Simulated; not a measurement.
**CH₆F₂Si₂: one molecule under many settings**

Aim: run CH₆F₂Si₂ under a spread of inputs, and see what each costs and gives.

Program: an electronic-structure code, Gaussian basis. Level of theory: the settings change from run to run. These are calculated values, not measurements.

## (1) The molecule

An earlier PBE0-D4 in a triple-zeta def2 set relaxation fixed the geometry.

SMILES `FC[SiH](F)[SiH3]`, 11 atoms, charge 0, spin multiplicity 1.

Atoms are counted from 1 here; the program's logs count them from 0.

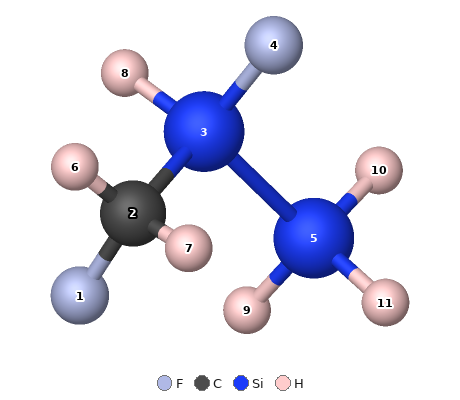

The structure; fluorine light blue, carbon dark grey, silicon blue, hydrogen pink; atoms are numbered from 1 in the order of the file.

## (2) SPW92/6-31++G**

This run has charge +1, multiplicity 2.

in.yaml

```yaml
crystal:
  periodic: [false, false, false]
  atoms:
    - {symbol: F, position_ang: [-2.127272, -0.060783, -0.666783]}
    - {symbol: C, position_ang: [-1.421238, 0.971854, -0.052356]}
    - {symbol: Si, position_ang: [0.425759, 0.678142, -0.353420]}
    - {symbol: F, position_ang: [1.211494, 1.800024, 0.490418]}
    - {symbol: Si, position_ang: [1.065156, -1.463687, 0.352220]}
    - {symbol: H, position_ang: [-1.763833, 1.921925, -0.474656]}
    - {symbol: H, position_ang: [-1.663306, 0.969067, 1.015330]}
    - {symbol: H, position_ang: [0.734254, 0.898143, -1.791035]}
    - {symbol: H, position_ang: [0.429363, -2.479764, -0.526517]}
    - {symbol: H, position_ang: [2.543297, -1.603627, 0.270296]}
    - {symbol: H, position_ang: [0.631629, -1.688396, 1.757103]}
basis:
  gaussian: {orbitals: "6-31++G**"}
total_charge: 1
magnetization: {spin_polarized: true, initial_magnetization: 1}
hamiltonian: {xc: {name: SPW92}}
output: {forces: true}
```

Started as:

```
$ dft run in.yaml --threads 4 --pin off --events-out ev --progress --plain --max-ram 10444MiB
```

What it wrote (excerpt; [...] marks lines left out):

```text
Functional definition: SPW92
  name "SPW92"
  cite "Dirac, Proc. Camb. Phil. Soc. 26, 376 (1930) doi:10.1017/S0305004100016108"
  cite "Slater, Phys. Rev. 81, 385 (1951) doi:10.1103/PhysRev.81.385"
  cite "Perdew & Wang, Phys. Rev. B 45, 13244 (1992) doi:10.1103/PhysRevB.45.13244"
[...]
1340 factors; their error is unknown
[...]
mean field -22205.53336833 eV, -816.0382998350 hartree, gradient 4.2e-5 eV, S^2 0.750723; 6 other end points of the search recorded, 0 dependent functions left out
[...]
reference -22205.53344535 eV, -816.0383026656 hartree; 29, 28 occupied and 110, 111 virtual orbitals, 1340 factors
Total energy: -22205.53344535 eV, -816.0383026656 hartree
Atom 0 at    -2.127272    -0.060783    -0.666783 Å, force     0.625160     0.847145     0.309862 eV/Å
Atom 1 at    -1.421238     0.971854    -0.052356 Å, force    -1.578527    -1.989926     0.558443 eV/Å
Atom 2 at     0.425759     0.678142    -0.353420 Å, force     0.428504     1.806818    -0.952514 eV/Å
Atom 3 at     1.211494     1.800024     0.490418 Å, force    -0.129183    -0.351095     0.068861 eV/Å
Atom 4 at     1.065156    -1.463687     0.352220 Å, force     0.366464    -1.809640     0.892849 eV/Å
Atom 5 at    -1.763833     1.921925    -0.474656 Å, force     0.387304     0.704143    -0.666116 eV/Å
Atom 6 at    -1.663306     0.969067     1.015330 Å, force    -0.023446    -0.073892     0.484251 eV/Å
Atom 7 at     0.734254     0.898143    -1.791035 Å, force     0.265527    -0.284002    -0.209877 eV/Å
Atom 8 at     0.429363    -2.479764    -0.526517 Å, force    -0.394478     0.241321    -0.456997 eV/Å
Atom 9 at     2.543297    -1.603627     0.270296 Å, force     0.285061     0.539052    -0.211200 eV/Å
Atom 10 at     0.631629    -1.688396     1.757103 Å, force    -0.232386     0.370077     0.182439 eV/Å
Dipole moment:     0.070958    -0.222363     0.021352 e Å
```

Run time: 3.4 s. Hardware: 4 threads of Intel Xeon at 2.80GHz, shared host.

Largest force 2.601 eV/Å, ⟨S²⟩ 0.751.

## (3) wB97M-V/aug-pcseg-2

This run has high accuracy.

in.yaml: that of step 2 with these lines changed.

```diff
@@ -15,6 +15,5 @@
 basis:
-  gaussian: {orbitals: "6-31++G**"}
-total_charge: 1
-magnetization: {spin_polarized: true, initial_magnetization: 1}
-hamiltonian: {xc: {name: SPW92}}
+  gaussian: {orbitals: aug-pcseg-2}
+hamiltonian: {xc: {name: wB97M-V}}
+accuracy: high
 output: {forces: true}
```

The command is unchanged.

What it wrote (excerpt; [...] marks lines left out):

```text
Functional definition: wB97M-V
  name "wB97M-V"
  cite "Mardirossian & Head-Gordon, J. Chem. Phys. 144, 214110 (2016) doi:10.1063/1.4952647"
  cite "Becke, J. Chem. Phys. 107, 8554 (1997) doi:10.1063/1.475007"
  cite "Vydrov & Van Voorhis, J. Chem. Phys. 133, 244103 (2010) doi:10.1063/1.3521275"
  # Of w^i u^j: cxij and so on, Table III.
[...]
  gx(w, u) = 1 - cx + cx01*u + cx10*w
  gss(w, u) = css00 + css04*u^4 + css10*w + css20*w^2 + css43*w^4*u^3
  gos(w, u) = cos00 + cos10*w + (cos20 + cos21*u)*w^2 + (cos60 + cos61*u)*w^6
[...]
      + integral(e_c_pw_mod_opposite_spin*gos(b97_w_opposite, b97_u_opposite)) + vv10(b, c)
5832 factors; integrals over basis functions are off by at most 3.6e-9 eV
958 factors; integrals over basis functions are off by at most 2.3e-9 eV
[...]
Atom 1 at    -1.421238     0.971854    -0.052356 Å, force     0.163769     0.352761     0.197656 eV/Å
Atom 2 at     0.425759     0.678142    -0.353420 Å, force    -0.056562    -0.165633    -0.215974 eV/Å
Atom 3 at     1.211494     1.800024     0.490418 Å, force     0.057168     0.092773     0.078499 eV/Å
Atom 4 at     1.065156    -1.463687     0.352220 Å, force     0.022497    -0.089967     0.031379 eV/Å
Atom 5 at    -1.763833     1.921925    -0.474656 Å, force     0.029816    -0.108617     0.055854 eV/Å
Atom 6 at    -1.663306     0.969067     1.015330 Å, force     0.016607     0.001117    -0.116077 eV/Å
Atom 7 at     0.734254     0.898143    -1.791035 Å, force    -0.039240    -0.017752     0.155293 eV/Å
Atom 8 at     0.429363    -2.479764    -0.526517 Å, force     0.067508     0.115761     0.092907 eV/Å
Atom 9 at     2.543297    -1.603627     0.270296 Å, force    -0.162876     0.024652     0.006521 eV/Å
Atom 10 at     0.631629    -1.688396     1.757103 Å, force     0.043394     0.031902    -0.151310 eV/Å
Dipole moment:     0.000476     0.048816     0.043458 e Å
```

It took 2 min on 4 threads of Intel Xeon at 2.80GHz, shared host; peak memory 6.4 GiB.

Largest force 0.436 eV/Å, dipole 0.31 D.

## (4) B97/def2-SVPD

Set apart from the defaults: atoms shaken by 0.15 Å.

in.yaml

```yaml
crystal:
  periodic: [false, false, false]
  atoms:
    - {symbol: F, position_ang: [-2.376741, -0.117303, -0.439233]}
    - {symbol: C, position_ang: [-1.216145, 1.006191, 0.061066]}
    - {symbol: Si, position_ang: [0.391377, 0.547180, -0.488802]}
    - {symbol: F, position_ang: [1.069537, 1.997368, 0.207790]}
    - {symbol: Si, position_ang: [1.071504, -1.590318, 0.465620]}
    - {symbol: H, position_ang: [-1.805050, 1.899455, -0.533496]}
    - {symbol: H, position_ang: [-1.641283, 0.828448, 0.902559]}
    - {symbol: H, position_ang: [0.879249, 0.854658, -1.815278]}
    - {symbol: H, position_ang: [0.282384, -2.496599, -0.180781]}
    - {symbol: H, position_ang: [2.493269, -1.595599, 0.195565]}
    - {symbol: H, position_ang: [0.651101, -1.917203, 1.820268]}
basis:
  gaussian: {orbitals: def2-SVPD}
hamiltonian: {xc: {name: B97}}
output: {forces: true}
```

Launched as before.

What it wrote (excerpt; [...] marks lines left out):

```text
Functional definition: B97
  name "B97"
  cite "Becke, J. Chem. Phys. 107, 8554 (1997) doi:10.1063/1.475007"
[...]
      + integral(e_c_pw_opposite_spin*poly(b97_u_opposite, cos0, cos1, cos2))
1397 factors; their error is unknown
[...]
mean field -22308.44900777 eV, -819.8203798259 hartree, gradient 1.3e-5 eV, S^2 0.000000; 0 other end points of the search recorded, 0 dependent functions left out
[...]
reference -22308.44904159 eV, -819.8203810685 hartree; 29, 29 occupied and 133, 133 virtual orbitals, 1397 factors
Total energy: -22308.44904159 eV, -819.8203810685 hartree
Atom 0 at    -2.376741    -0.117303    -0.439233 Å, force     1.958474     0.836804    -0.185462 eV/Å
Atom 1 at    -1.216145     1.006191     0.061066 Å, force    -5.302636     1.560879    -8.380956 eV/Å
Atom 2 at     0.391377     0.547180    -0.488802 Å, force     3.341935     0.570629     1.524181 eV/Å
Atom 3 at     1.069537     1.997368     0.207790 Å, force    -0.100294    -1.365478    -0.119331 eV/Å
Atom 4 at     1.071504    -1.590318     0.465620 Å, force     0.445522     2.608777     0.512731 eV/Å
Atom 5 at    -1.805050     1.899455    -0.533496 Å, force     1.938088    -1.641910     1.772469 eV/Å
Atom 6 at    -1.641283     0.828448     0.902559 Å, force    -1.691530    -0.093245     7.021679 eV/Å
Atom 7 at     0.879249     0.854658    -1.815278 Å, force    -0.259510    -0.356956    -1.063847 eV/Å
Atom 8 at     0.282384    -2.496599    -0.180781 Å, force    -1.339123    -2.108178    -1.995011 eV/Å
Atom 9 at     2.493269    -1.595599     0.195565 Å, force     0.846432    -0.422160    -0.022007 eV/Å
Atom 10 at     0.651101    -1.917203     1.820268 Å, force     0.162643     0.410838     0.935554 eV/Å
Dipole moment:     0.258622    -0.180919     0.004855 e Å
```

Run time: 5.5 s. Hardware: 4 threads of Intel Xeon at 2.80GHz, shared host.

Largest force 10.040 eV/Å, dipole 1.52 D.

## (5) PBE-QIDH/x2c-TZVPPall

Options: multiplicity 3, density fitting with def2-universal-jkfit.

in.yaml

```yaml
crystal:
  periodic: [false, false, false]
  atoms:
    - {symbol: F, position_ang: [-2.127272, -0.060783, -0.666783]}
    - {symbol: C, position_ang: [-1.421238, 0.971854, -0.052356]}
    - {symbol: Si, position_ang: [0.425759, 0.678142, -0.353420]}
    - {symbol: F, position_ang: [1.211494, 1.800024, 0.490418]}
    - {symbol: Si, position_ang: [1.065156, -1.463687, 0.352220]}
    - {symbol: H, position_ang: [-1.763833, 1.921925, -0.474656]}
    - {symbol: H, position_ang: [-1.663306, 0.969067, 1.015330]}
    - {symbol: H, position_ang: [0.734254, 0.898143, -1.791035]}
    - {symbol: H, position_ang: [0.429363, -2.479764, -0.526517]}
    - {symbol: H, position_ang: [2.543297, -1.603627, 0.270296]}
    - {symbol: H, position_ang: [0.631629, -1.688396, 1.757103]}
basis:
  gaussian: {orbitals: x2c-TZVPPall, fitting: {mean_field: def2-universal-jkfit}}
magnetization: {spin_polarized: true, initial_magnetization: 2}
hamiltonian: {xc: {name: PBE-QIDH}}
```

Launched as before.

What it wrote (excerpt; [...] marks lines left out):

```text
Functional definition: PBE-QIDH
  name "PBE-QIDH"
  cite "Brémond, Sancho-García, Pérez-Jiménez & Adamo, J. Chem. Phys. 141, 031101 (2014) doi:10.1063/1.4890314"
  cite "Perdew, Burke & Ernzerhof, Phys. Rev. Lett. 77, 3865 (1996) doi:10.1103/PhysRevLett.77.3865"
[...]
593 factors; integrals over basis functions are off by at most 1.7e0 eV
[...]
mean field -22332.75909577 eV, -820.7137590817 hartree, gradient 1.6e-6 eV, S^2 2.007403; 2 other end points of the search recorded, 0 dependent functions left out
13 core orbitals not correlated: weight in the atoms' cores, before any rotation towards them, 1.000 or more for the frozen orbitals, at most 0.000 for the correlated occupied ones
reference -22332.75911109 eV, -820.7137596448 hartree; 17, 15 occupied and 231, 233 virtual orbitals, 593 factors
second order -27.86631314 eV of doubles, -0.00000000 eV of singles
Total energy: -22342.04788214 eV, -821.0551156847 hartree
Relativity: scalar
```

Wall time 11 s (4 threads of Intel Xeon at 2.80GHz, shared host); peak memory 0.58 GiB.

⟨S²⟩ 2.007.

## (6) CAM-B3LYP/def2-mTZVPP

Set apart from the defaults: multiplicity 3, restricted open-shell orbitals, atoms shaken by 0.15 Å, D4 dispersion, the search for lower states set to full.

in.yaml

```yaml
crystal:
  periodic: [false, false, false]
  atoms:
    - {symbol: F, position_ang: [-2.061533, -0.276946, -1.025893]}
    - {symbol: C, position_ang: [-1.635263, 0.895773, -0.379076]}
    - {symbol: Si, position_ang: [0.645497, 0.731059, -0.408355]}
    - {symbol: F, position_ang: [1.139954, 1.762369, 0.504192]}
    - {symbol: Si, position_ang: [1.280355, -1.380592, 0.497503]}
    - {symbol: H, position_ang: [-1.608459, 2.141527, -0.304175]}
    - {symbol: H, position_ang: [-1.533592, 0.985679, 0.816334]}
    - {symbol: H, position_ang: [0.752754, 0.917287, -1.643595]}
    - {symbol: H, position_ang: [0.196321, -2.383712, -0.257088]}
    - {symbol: H, position_ang: [2.503005, -1.618810, 0.234361]}
    - {symbol: H, position_ang: [0.389824, -1.646381, 1.870635]}
basis:
  gaussian: {orbitals: def2-mTZVPP}
magnetization: {spin_polarized: false, initial_magnetization: 2}
hamiltonian: {xc: {name: CAM-B3LYP}, dispersion: d4}
scf: {lower_state_search: full}
output: {forces: true}
```

Same command.

What it wrote (excerpt; [...] marks lines left out):

```text
Functional definition: CAM-B3LYP
  name "CAM-B3LYP"
  cite "Yanai, Tew & Handy, Chem. Phys. Lett. 393, 51 (2004) doi:10.1016/j.cplett.2004.06.011"
  cite "Iikura, Tsuneda, Yanai & Hirao, J. Chem. Phys. 115, 3540 (2001) doi:10.1063/1.1383587"
  cite "Becke, Phys. Rev. A 38, 3098 (1988) doi:10.1103/PhysRevA.38.3098"
  cite "Lee, Yang & Parr, Phys. Rev. B 37, 785 (1988) doi:10.1103/PhysRevB.37.785"
  cite "Vosko, Wilk & Nusair, Can. J. Phys. 58, 1200 (1980) doi:10.1139/p80-159"
[...]
  # Exact exchange under (alpha + beta erf(omega r))/r, Becke's under what is left of 1/r.
[...]
1324 factors; their error is unknown
478 factors; integrals over basis functions are off by at most 7.6e-6 eV
[...]
mean field -22316.49605959 eV, -820.1161035256 hartree, gradient 1.6e-5 eV, S^2 2.000000; 12 other end points of the search recorded, 0 dependent functions left out
[...]
Atom 1 at    -1.635263     0.895773    -0.379076 Å, force    -0.562427     3.712494     4.627308 eV/Å
Atom 2 at     0.645497     0.731059    -0.408355 Å, force    -3.277764    -6.895432     2.543671 eV/Å
Atom 3 at     1.139954     1.762369     0.504192 Å, force     1.916200     5.170545     4.021952 eV/Å
Atom 4 at     1.280355    -1.380592     0.497503 Å, force    -9.983941    -0.095174     1.060068 eV/Å
Atom 5 at    -1.608459     2.141527    -0.304175 Å, force     0.800234    -1.307368    -2.107484 eV/Å
Atom 6 at    -1.533592     0.985679     0.816334 Å, force    -0.110739    -1.942453    -1.777223 eV/Å
Atom 7 at     0.752754     0.917287    -1.643595 Å, force     0.739623     1.474116    -6.631902 eV/Å
Atom 8 at     0.196321    -2.383712    -0.257088 Å, force     1.913907     1.088119     0.427565 eV/Å
Atom 9 at     2.503005    -1.618810     0.234361 Å, force     5.768774    -1.449172    -0.639670 eV/Å
Atom 10 at     0.389824    -1.646381     1.870635 Å, force     1.998438     0.655714    -1.217389 eV/Å
Dipole moment:     0.582143     0.040933     0.157487 e Å
```

It took 37 s on 4 threads of Intel Xeon at 2.80GHz, shared host; peak memory 0.69 GiB.

Largest force 10.041 eV/Å, dipole 2.90 D.

## (7) PBE/x2c-TZVPPall

Set apart from the defaults: multiplicity 3, D3(BJ) dispersion.

in.yaml

```yaml
crystal:
  periodic: [false, false, false]
  atoms:
    - {symbol: F, position_ang: [-2.127272, -0.060783, -0.666783]}
    - {symbol: C, position_ang: [-1.421238, 0.971854, -0.052356]}
    - {symbol: Si, position_ang: [0.425759, 0.678142, -0.353420]}
    - {symbol: F, position_ang: [1.211494, 1.800024, 0.490418]}
    - {symbol: Si, position_ang: [1.065156, -1.463687, 0.352220]}
    - {symbol: H, position_ang: [-1.763833, 1.921925, -0.474656]}
    - {symbol: H, position_ang: [-1.663306, 0.969067, 1.015330]}
    - {symbol: H, position_ang: [0.734254, 0.898143, -1.791035]}
    - {symbol: H, position_ang: [0.429363, -2.479764, -0.526517]}
    - {symbol: H, position_ang: [2.543297, -1.603627, 0.270296]}
    - {symbol: H, position_ang: [0.631629, -1.688396, 1.757103]}
basis:
  gaussian: {orbitals: x2c-TZVPPall}
magnetization: {spin_polarized: true, initial_magnetization: 2}
hamiltonian: {xc: {name: PBE}, dispersion: d3bj}
output: {forces: true}
```

Launched as before.

What it wrote (excerpt; [...] marks lines left out):

```text
Functional definition: PBE
  name "PBE"
  cite "Perdew, Burke & Ernzerhof, Phys. Rev. Lett. 77, 3865 (1996) doi:10.1103/PhysRevLett.77.3865"
  parent pbe
[...]
1450 factors; their error is unknown
[...]
mean field -22346.81584737 eV, -821.2303351750 hartree, gradient 1.4e-5 eV, S^2 2.003297; 8 other end points of the search recorded, 0 dependent functions left out
[...]
reference -22346.81589759 eV, -821.2303370207 hartree; 30, 28 occupied and 231, 233 virtual orbitals, 1450 factors
Total energy: -22347.04123001 eV, -821.2386178341 hartree
Relativity: scalar
Atom 0 at    -2.127272    -0.060783    -0.666783 Å, force    -0.701139    -0.249149    -0.359560 eV/Å
Atom 1 at    -1.421238     0.971854    -0.052356 Å, force    -0.340544    -0.416613     1.222425 eV/Å
Atom 2 at     0.425759     0.678142    -0.353420 Å, force    -0.051662     0.260357    -1.107137 eV/Å
Atom 3 at     1.211494     1.800024     0.490418 Å, force     0.339481     0.854210     0.587968 eV/Å
Atom 4 at     1.065156    -1.463687     0.352220 Å, force    -0.033795    -0.289335     0.329572 eV/Å
Atom 5 at    -1.763833     1.921925    -0.474656 Å, force     0.314728     0.318390    -0.449427 eV/Å
Atom 6 at    -1.663306     0.969067     1.015330 Å, force    -0.024364    -0.080255     0.216450 eV/Å
Atom 7 at     0.734254     0.898143    -1.791035 Å, force     0.404151    -0.228163    -0.086648 eV/Å
Atom 8 at     0.429363    -2.479764    -0.526517 Å, force    -0.055330    -0.320532    -0.293914 eV/Å
Atom 9 at     2.543297    -1.603627     0.270296 Å, force     0.376571    -0.063797    -0.174888 eV/Å
Atom 10 at     0.631629    -1.688396     1.757103 Å, force    -0.228096     0.214887     0.115158 eV/Å
Dipole moment:    -0.104105    -0.072503     0.102127 e Å
```

Wall time 12 s (4 threads of Intel Xeon at 2.80GHz, shared host); peak memory 0.58 GiB.

Largest force 1.336 eV/Å, dipole 0.78 D, ⟨S²⟩ 2.003.

## (8) wB97/def2-SVPD

This run has the search for lower states set to light.

in.yaml: that of step 7 with these lines changed.

```diff
@@ -15,5 +15,5 @@
 basis:
-  gaussian: {orbitals: x2c-TZVPPall}
-magnetization: {spin_polarized: true, initial_magnetization: 2}
-hamiltonian: {xc: {name: PBE}, dispersion: d3bj}
+  gaussian: {orbitals: def2-SVPD}
+hamiltonian: {xc: {name: wB97}}
+scf: {lower_state_search: light}
 output: {forces: true}
```

Launched as before.

What it wrote (excerpt; [...] marks lines left out):

```text
Functional definition: wB97
  name "wB97"
  cite "Chai & Head-Gordon, J. Chem. Phys. 128, 084106 (2008) doi:10.1063/1.2834918"
  cite "Becke, J. Chem. Phys. 107, 8554 (1997) doi:10.1063/1.475007"
[...]
  # The coefficients of nought are those of the uniform gas.
[...]
      + integral(e_c_pw_opposite_spin*poly(b97_u_opposite, 1, cos1, cos2, cos3, cos4))
1379 factors; their error is unknown
744 factors; integrals over basis functions are off by at most 3.4e-5 eV
[...]
mean field -22313.98790880 eV, -820.0239306840 hartree, gradient 5.6e-5 eV, S^2 0.000000; 0 other end points of the search recorded, 0 dependent functions left out
[...]
reference -22313.98789493 eV, -820.0239301746 hartree; 29, 29 occupied and 133, 133 virtual orbitals, 1379 factors
Total energy: -22313.98789493 eV, -820.0239301746 hartree
Atom 0 at    -2.127272    -0.060783    -0.666783 Å, force    -0.209741    -0.327287    -0.190766 eV/Å
Atom 1 at    -1.421238     0.971854    -0.052356 Å, force     0.304543     0.147047     0.069536 eV/Å
Atom 2 at     0.425759     0.678142    -0.353420 Å, force    -0.658859    -1.166599    -0.811222 eV/Å
Atom 3 at     1.211494     1.800024     0.490418 Å, force     0.772195     1.098522     0.835166 eV/Å
Atom 4 at     1.065156    -1.463687     0.352220 Å, force    -0.015455     0.053781    -0.004144 eV/Å
Atom 5 at    -1.763833     1.921925    -0.474656 Å, force    -0.118332     0.238363    -0.113248 eV/Å
Atom 6 at    -1.663306     0.969067     1.015330 Å, force    -0.102576    -0.015506     0.282895 eV/Å
Atom 7 at     0.734254     0.898143    -1.791035 Å, force     0.016962     0.027648    -0.089350 eV/Å
Atom 8 at     0.429363    -2.479764    -0.526517 Å, force    -0.051000    -0.059935    -0.067607 eV/Å
Atom 9 at     2.543297    -1.603627     0.270296 Å, force     0.099567     0.006061    -0.010324 eV/Å
Atom 10 at     0.631629    -1.688396     1.757103 Å, force    -0.037304    -0.002095     0.099064 eV/Å
Dipole moment:    -0.001570     0.036034     0.034966 e Å
```

Wall time 5.5 s (4 threads of Intel Xeon at 2.80GHz, shared host).

Largest force 1.581 eV/Å, dipole 0.24 D.

[end of part 1 of 2]
